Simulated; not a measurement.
# How the atoms sit in BaWO₄

BaWO₄, tetragonal, space group I4₁/a (No. 88); a = 5.772 Å and c = 13.174 Å. The picture shows the structure after relaxing cell and atoms with RPBE.

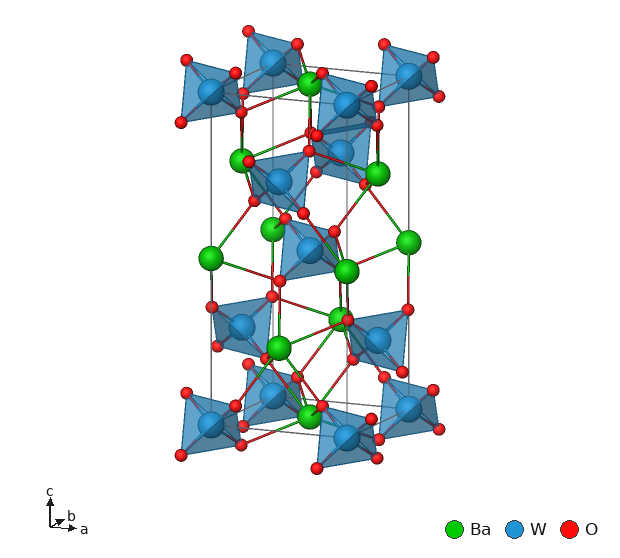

The W atoms sit inside the shaded polyhedra. The frame is the conventional cell. Atoms beyond the cell are drawn where they complete the neighbours of those inside.

Each Ba has eight O neighbours, 2.84–2.88 Å away. Each W has four O neighbours, 1.80 Å away, at the corners of a tetrahedron. No two WO₄ tetrahedra have an atom in common. Each O is bound to two Ba and one W. Taken together, the bonds run through the whole crystal in three dimensions.

The conventional cell holds 4 formula units in 438.9 Å³, which makes a density of 5.83 g/cm³.

Cost of the run (cell relaxation, RPBE, BaWO4, 12 atoms, k-mesh 6×6×6, cutoff 420 eV): 51 s of wall time on 8 threads of Arm Neoverse V1, shared host.
